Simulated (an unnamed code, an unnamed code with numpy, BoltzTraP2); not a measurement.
# SnS: band edges, effective masses and transport, part 3 of 4

Aim: where do the bands of SnS have their extrema, how heavy are electrons and holes, and what Seebeck coefficient follows?

unnamed code; DFT PBEsol, scalar-relativistic, plane waves, PAW.

So far. Step 4 (Bands over the whole zone): On this path the gap is indirect, 0.68 eV, with the valence top between Γ and Z and the conduction bottom between Y and Γ. The least direct gap is 0.80 eV. Step 7 (Curvature at the band edges): The refined gap is 0.666 eV, 242 meV under the value on the ground-state mesh, which misses an extremum.

### 8. Boltzmann transport at constant relaxation time

Boltzmann transport with one relaxation time: doping only moves the chemical potential, and τ drops out of the Seebeck and Hall coefficients.

This step: DFT PBEsol, scalar-relativistic, plane waves, PAW (unnamed code with numpy post-processing).

Numbers from this step:

```yaml
hole_density_of_states_mass_at_300_k: 0.511 m_e, all valleys
electron_density_of_states_mass_at_300_k: 0.268 m_e, all valleys; rough where light
gap_used: 0.6661 eV
```

Rigid bands, constant relaxation time; rows that the mesh does not resolve are left out. Transport, by row, the first 40 of 46 rows:

| T (K) | doping (cm^-3, + holes) | mu - E_VBM (eV) | S x (uV/K) | S y (uV/K) | S z (uV/K) | sigma/tau x (1/(Ω m s)) | sigma/tau y (1/(Ω m s)) | sigma/tau z (1/(Ω m s)) | kappa_e/tau x (W/(m K s)) | kappa_e/tau y (W/(m K s)) | kappa_e/tau z (W/(m K s)) | S² sigma/tau x (W/(m K² s)) | S² sigma/tau y (W/(m K² s)) | S² sigma/tau z (W/(m K² s)) | R_H, B along z (cm³/C) | Lorenz number (1e-8 V²/K²) | conductivity mass (m_e) | minority/majority carriers | mean S with tau ~ 1/DOS (uV/K) |
| --- | --- | --- | --- | --- | --- | --- | --- | --- | --- | --- | --- | --- | --- | --- | --- | --- | --- | --- | --- |
| 300 | -1.00e21 | 1.084 | -44.5 | -35.7 | -40.9 | 1.40e20 | 6.44e19 | 6.20e19 | 1.00e15 | 4.68e14 | 4.38e14 | 2.77e11 | 8.22e10 | 1.04e11 | -0.00497 | 2.39 | 0.318 | 5.70e-21 | -10.5 |
| 300 | -3.00e20 | 0.9509 | -94 | -45.4 | -63.9 | 4.12e19 | 3.06e19 | 2.36e19 | 2.92e14 | 2.28e14 | 1.78e14 | 3.64e11 | 6.31e10 | 9.64e10 | -0.0134 | 2.44 | 0.266 | 3.20e-18 | -5.2 |
| 300 | -1.00e20 | 0.856 | -152.8 | -55.1 | -68.6 | 8.47e18 | 1.64e19 | 1.01e19 | 7.68e13 | 1.17e14 | 7.96e13 | 1.98e11 | 4.98e10 | 4.77e10 | -0.0436 | 2.61 | 0.242 | 3.80e-16 | 0.6 |
| 300 | -3.00e18 | 0.6673 | -286.1 | -260.4 | -262.4 | 1.51e17 | 7.67e17 | 4.28e17 | 1.31e12 | 4.21e12 | 2.44e12 | 1.24e10 | 5.20e10 | 2.94e10 | -2.04 | 1.97 | 0.188 | 1.90e-11 | -206.9 |
| 300 | -1.00e18 | 0.6356 | -374.8 | -351.2 | -353.4 | 5.06e16 | 2.59e17 | 1.44e17 | 4.24e11 | 1.40e12 | 8.05e11 | 7.10e9 | 3.20e10 | 1.80e10 | -6.15 | 1.93 | 0.186 | 1.90e-10 | -297 |
| 300 | -1.00e17 | 0.5745 | -570.5 | -547.9 | -550.1 | 5.07e15 | 2.61e16 | 1.45e16 | 4.19e10 | 1.39e11 | 8.02e10 | 1.65e9 | 7.83e9 | 4.38e9 | -61.5 | 1.91 | 0.185 | 2.00e-8 | -493.3 |
| 300 | 1.00e17 | 0.1168 | 744.2 | 726.9 | 715.7 | 1.14e15 | 1.23e16 | 4.26e15 | 8.19e9 | 6.55e10 | 2.65e10 | 6.31e8 | 6.49e9 | 2.18e9 | 61.8 | 1.89 | 0.478 | 2.10e-8 | 644.6 |
| 300 | 1.00e18 | 0.0571 | 546.3 | 528.8 | 517.8 | 1.14e16 | 1.23e17 | 4.25e16 | 8.18e10 | 6.54e11 | 2.65e11 | 3.40e9 | 3.43e10 | 1.14e10 | 6.17 | 1.89 | 0.479 | 2.00e-10 | 447 |
| 300 | 3.00e18 | 0.0282 | 452.7 | 434.9 | 424.3 | 3.41e16 | 3.67e17 | 1.27e17 | 2.45e11 | 1.95e12 | 7.92e11 | 6.99e9 | 6.94e10 | 2.28e10 | 2.06 | 1.89 | 0.48 | 2.20e-11 | 354 |
| 300 | 1.00e19 | -0.0043 | 352.4 | 333.7 | 324.6 | 1.13e17 | 1.21e18 | 4.14e17 | 8.11e11 | 6.44e12 | 2.61e12 | 1.40e10 | 1.35e11 | 4.36e10 | 0.615 | 1.89 | 0.486 | 1.90e-12 | 256.3 |
| 300 | 3.00e19 | -0.0367 | 266.2 | 244.9 | 239.9 | 3.35e17 | 3.57e18 | 1.19e18 | 2.41e12 | 1.88e13 | 7.62e12 | 2.37e10 | 2.14e11 | 6.83e10 | 0.204 | 1.89 | 0.498 | 1.80e-13 | 177.6 |
| 300 | 1.00e20 | -0.0803 | 183.1 | 153.8 | 161.2 | 1.11e18 | 1.13e19 | 3.61e18 | 8.06e12 | 6.00e13 | 2.39e13 | 3.71e10 | 2.67e11 | 9.38e10 | 0.0597 | 1.91 | 0.528 | 1.00e-14 | 116.8 |
| 300 | 3.00e20 | -0.1433 | 121 | 78.3 | 100.7 | 3.77e18 | 3.07e19 | 1.08e19 | 2.67e13 | 1.82e14 | 7.09e13 | 5.53e10 | 1.88e11 | 1.09e11 | 0.0186 | 2.06 | 0.56 | 2.90e-16 | 71.8 |
| 300 | 1.00e21 | -0.2933 | 45.6 | 27.4 | 39 | 1.92e19 | 7.88e19 | 4.03e19 | 1.30e14 | 5.50e14 | 2.77e14 | 3.99e10 | 5.92e10 | 6.14e10 | 0.00434 | 2.31 | 0.611 | 2.70e-19 | 12.5 |
| 600 | -1.00e21 | 1.069 | -85.9 | -67.9 | -76.1 | 1.34e20 | 6.25e19 | 5.91e19 | 1.67e15 | 8.72e14 | 7.72e14 | 9.85e11 | 2.88e11 | 3.42e11 | -0.00486 | 2.17 | 0.331 | 6.10e-11 | -19.7 |
| 600 | -3.00e20 | 0.9244 | -161.8 | -91.6 | -117 | 3.97e19 | 2.84e19 | 2.24e19 | 5.04e14 | 4.18e14 | 3.31e14 | 1.04e12 | 2.39e11 | 3.07e11 | -0.0139 | 2.31 | 0.28 | 3.30e-9 | -17.6 |
| 600 | -1.00e20 | 0.8202 | -242.4 | -121.4 | -148.1 | 1.05e19 | 1.38e19 | 9.16e18 | 1.65e14 | 1.91e14 | 1.46e14 | 6.16e11 | 2.03e11 | 2.01e11 | -0.04 | 2.5 | 0.253 | 7.50e-8 | -43.4 |
| 600 | -3.00e19 | 0.7251 | -324.1 | -185.5 | -206 | 2.47e18 | 5.27e18 | 3.22e18 | 5.09e13 | 6.53e13 | 4.86e13 | 2.60e11 | 1.81e11 | 1.36e11 | -0.145 | 2.51 | 0.231 | 1.60e-6 | -115.1 |
| 600 | -1.00e19 | 0.6545 | -403.3 | -265.9 | -283.4 | 7.52e17 | 1.92e18 | 1.14e18 | 1.72e13 | 2.24e13 | 1.64e13 | 1.22e11 | 1.36e11 | 9.16e10 | -0.457 | 2.45 | 0.222 | 1.90e-5 | -197.4 |
| 600 | -3.00e18 | 0.5867 | -499.6 | -364.1 | -380.4 | 2.18e17 | 5.94e17 | 3.51e17 | 5.21e12 | 6.89e12 | 4.98e12 | 5.44e10 | 7.88e10 | 5.08e10 | -1.55 | 2.45 | 0.218 | 2.30e-4 | -296.1 |
| 600 | -1.00e18 | 0.5284 | -591.2 | -455.4 | -472 | 7.22e16 | 2.01e17 | 1.18e17 | 1.79e12 | 2.61e12 | 1.78e12 | 2.52e10 | 4.16e10 | 2.63e10 | -4.67 | 2.64 | 0.217 | 0.0021 | -388.9 |
| 600 | -1.00e17 | 0.4172 | -726.4 | -521.2 | -579.3 | 8.71e15 | 2.57e16 | 1.47e16 | 6.49e11 | 3.00e12 | 1.26e12 | 4.60e9 | 6.97e9 | 4.92e9 | -35.2 | 16.7 | - | 0.15 | -557.9 |
| 600 | 1.00e17 | 0.3205 | 27.4 | 431.4 | 284.3 | 2.85e15 | 1.61e16 | 6.65e15 | 1.40e12 | 4.49e12 | 2.41e12 | 2140000 | 3.00e9 | 5.37e8 | -7.71 | 54 | - | 0.15 | -296.4 |
| 600 | 1.00e18 | 0.2099 | 641.4 | 604.6 | 619.2 | 1.32e16 | 1.06e17 | 3.83e16 | 4.65e11 | 1.60e12 | 8.41e11 | 5.43e9 | 3.87e10 | 1.47e10 | 5.25 | 3.08 | 0.539 | 0.0021 | 520.3 |
| 600 | 3.00e18 | 0.1529 | 565.5 | 516 | 534.6 | 3.92e16 | 3.15e17 | 1.14e17 | 6.11e11 | 3.04e12 | 1.43e12 | 1.25e10 | 8.40e10 | 3.25e10 | 1.81 | 1.81 | 0.542 | 2.40e-4 | 468.8 |
| 600 | 1.00e19 | 0.0897 | 464.5 | 413.3 | 432.8 | 1.31e17 | 1.05e18 | 3.78e17 | 1.74e12 | 9.44e12 | 4.36e12 | 2.82e10 | 1.79e11 | 7.09e10 | 0.544 | 1.66 | 0.543 | 2.10e-5 | 371.7 |
| 600 | 3.00e19 | 0.0301 | 371.5 | 319.7 | 340.4 | 3.95e17 | 3.12e18 | 1.13e18 | 5.14e12 | 2.81e13 | 1.29e13 | 5.45e10 | 3.18e11 | 1.31e11 | 0.18 | 1.66 | 0.547 | 2.20e-6 | 281.7 |
| 600 | 1.00e20 | -0.0418 | 272.1 | 219.3 | 242.9 | 1.36e18 | 1.01e19 | 3.73e18 | 1.74e13 | 9.42e13 | 4.26e13 | 1.00e11 | 4.85e11 | 2.20e11 | 0.053 | 1.69 | 0.557 | 1.70e-7 | 189.9 |
| 600 | 3.00e20 | -0.1263 | 184.3 | 132.5 | 159 | 4.49e18 | 2.82e19 | 1.13e19 | 5.59e13 | 2.89e14 | 1.30e14 | 1.52e11 | 4.94e11 | 2.86e11 | 0.0168 | 1.8 | 0.577 | 1.10e-8 | 113.1 |
| 600 | 1.00e21 | -0.2806 | 93 | 58.7 | 76.2 | 1.83e19 | 7.43e19 | 3.80e19 | 2.46e14 | 9.48e14 | 4.73e14 | 1.58e11 | 2.56e11 | 2.21e11 | 0.00421 | 2.13 | 0.647 | 1.60e-10 | 27.1 |
| 900 | -1.00e21 | 1.046 | -120.2 | -95.8 | -106 | 1.24e20 | 5.94e19 | 5.54e19 | 2.13e15 | 1.17e15 | 1.03e15 | 1.80e12 | 5.45e11 | 6.22e11 | -0.00483 | 2.01 | 0.353 | 2.00e-7 | -28.8 |
| 900 | -3.00e20 | 0.8846 | -206.7 | -136.5 | -162.2 | 3.79e19 | 2.55e19 | 2.06e19 | 6.58e14 | 5.28e14 | 4.22e14 | 1.62e12 | 4.75e11 | 5.42e11 | -0.0143 | 2.13 | 0.302 | 5.20e-6 | -45.4 |
| 900 | -1.00e20 | 0.7661 | -295.1 | -186.4 | -217 | 1.14e19 | 1.11e19 | 7.98e18 | 2.22e14 | 2.25e14 | 1.77e14 | 9.97e11 | 3.85e11 | 3.76e11 | -0.0404 | 2.27 | 0.277 | 7.20e-5 | -94.2 |
| 900 | -3.00e19 | 0.6545 | -393.9 | -264.2 | -294.6 | 3.15e18 | 3.90e18 | 2.64e18 | 6.92e13 | 7.91e13 | 6.12e13 | 4.89e11 | 2.73e11 | 2.29e11 | -0.133 | 2.4 | 0.262 | 0.001 | -176.8 |
| 900 | -1.00e19 | 0.5633 | -483.7 | -342.4 | -374.6 | 1.02e18 | 1.40e18 | 9.23e17 | 2.59e13 | 3.81e13 | 2.60e13 | 2.39e11 | 1.64e11 | 1.30e11 | -0.394 | 2.99 | 0.255 | 0.0098 | -262.7 |
| 900 | -3.00e18 | 0.4743 | -561.6 | -373.8 | -426.7 | 3.35e17 | 4.93e17 | 3.17e17 | 1.57e13 | 4.39e13 | 2.28e13 | 1.06e11 | 6.89e10 | 5.77e10 | -1.12 | 7.99 | - | 0.094 | -347.5 |
| 900 | -1.00e18 | 0.419 | -565.3 | -261.5 | -364 | 1.72e17 | 2.89e17 | 1.75e17 | 1.95e13 | 6.52e13 | 3.25e13 | 5.50e10 | 1.98e10 | 2.32e10 | -1.78 | 20.5 | - | 0.39 | -378.6 |
| 900 | -1.00e17 | 0.3859 | -511.9 | -95.3 | -235.6 | 1.21e17 | 2.40e17 | 1.35e17 | 2.49e13 | 7.65e13 | 4.00e13 | 3.16e10 | 2.18e9 | 7.50e9 | -1.87 | 31.7 | - | 0.91 | -367.5 |
| 900 | 1.00e17 | 0.3783 | -489.5 | -47.7 | -194 | 1.12e17 | 2.36e17 | 1.30e17 | 2.64e13 | 7.79e13 | 4.15e13 | 2.69e10 | 5.37e8 | 4.88e9 | -1.81 | 33.9 | - | 0.91 | -359.1 |
| 900 | 1.00e18 | 0.3454 | -336.1 | 165.1 | 21.2 | 8.73e16 | 2.40e17 | 1.19e17 | 3.26e13 | 7.64e13 | 4.45e13 | 9.86e9 | 6.54e9 | 53700000 | -1.2 | 38.2 | - | 0.39 | -285.9 |

Mean of the diagonal. Seebeck coefficient against p-type doping:

```
p-type doping (cm^-3)  300 K (μV/K)  600 K (μV/K)  900 K (μV/K)
               1.0e17           729           248          -244
               1.0e18           531           622         -49.9
               3.0e18           437           539           270
               1.0e19           337           437           440
               3.0e19           250           344           388
               1.0e20           166           245           291
               3.0e20           100           159           201
               1.0e21          37.3            76           114
```

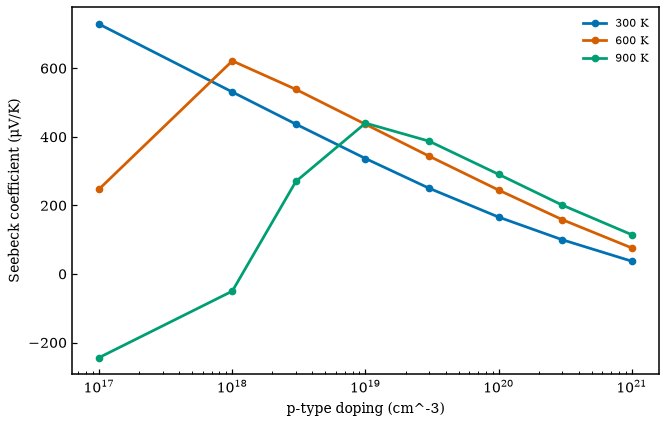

Seebeck coefficient against p-type doping.

The density of states has structure finer than the step of the table below, so its rows give means over 0.2 eV, whole bins alone (the curve runs from -1.5 to 2.16 eV). Peaks (eV: height): -1.10: 6.63, -0.60: 8.83, 1.90: 5.90.

Table of density of states by energy, zero at the valence-band maximum; means over each step:

```
energy (eV)  density of states (states/eV/cell)
       -1.4                                4.92
       -1.2                                5.25
       -1.0                                5.41
       -0.8                                5.64
       -0.6                                6.20
       -0.4                                1.78
       -0.2                               0.867
        0.0                               0.122
        0.2                                   0
        0.4                                   0
        0.6                             0.00350
        0.8                               0.141
        1.0                               0.905
        1.2                                2.11
        1.4                                3.12
        1.6                                3.89
        1.8                                5.08
        2.0                                4.67
```

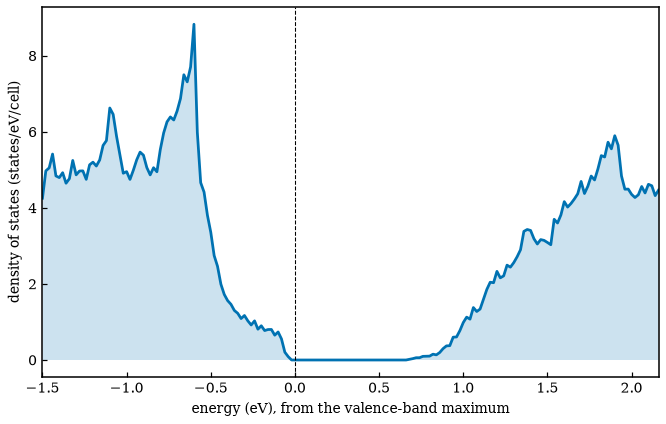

Density of states against energy.

The hot, lightly doped rows show conduction by both carriers. Its onset is set by the gap, which a semilocal level does not get right.

Settings: bands on 6×12×12 points, 1264 star functions (5 a point), sums on 28×81×72; no shift of the gap.

The thermal density-of-states mass of electrons, 0.27 mₑ, differs from 0.37 mₑ from the curvature and the valley count: the parabola holds only over less than kT, as along a flat, narrow band, or the sum near the edge is coarse.

Measured cost of this study's runs, whether or not they are used above (unnamed code, PBEsol, SnS, 8 atoms, cutoff 420 eV), all on 4 threads of Arm Neoverse N1, shared host:

| run | k-mesh | dense mesh | runs | wall time |
| --- | --- | --- | --- | --- |
| SCF | 2×4×4 | – | 1 | 6.2 s |
| relaxation of atoms | 4×8×6 | – | 1 | 1.7 min |
| SCF, dense-mesh levels and bands, from a saved state | 4×8×6 | 6×12×12 | 1 | 69 s |
| SCF and states at listed k-points, from a saved state | 4×8×6 | – | 3 | 31 to 75 s each |

(Continued in part 4 of 4.)

[Launcher and loader lines and one remark on files are left out of these logs.]

[Logs are printed without paths, hosts, clocks, repeated set-up lines and the standing remarks that a program may print on its own settings, such as how far it seeks lower states.]

[Hosts, paths, dates, database ids (printed as entryN), source tags and the programs' standing remarks are cut or masked in the printed files.]
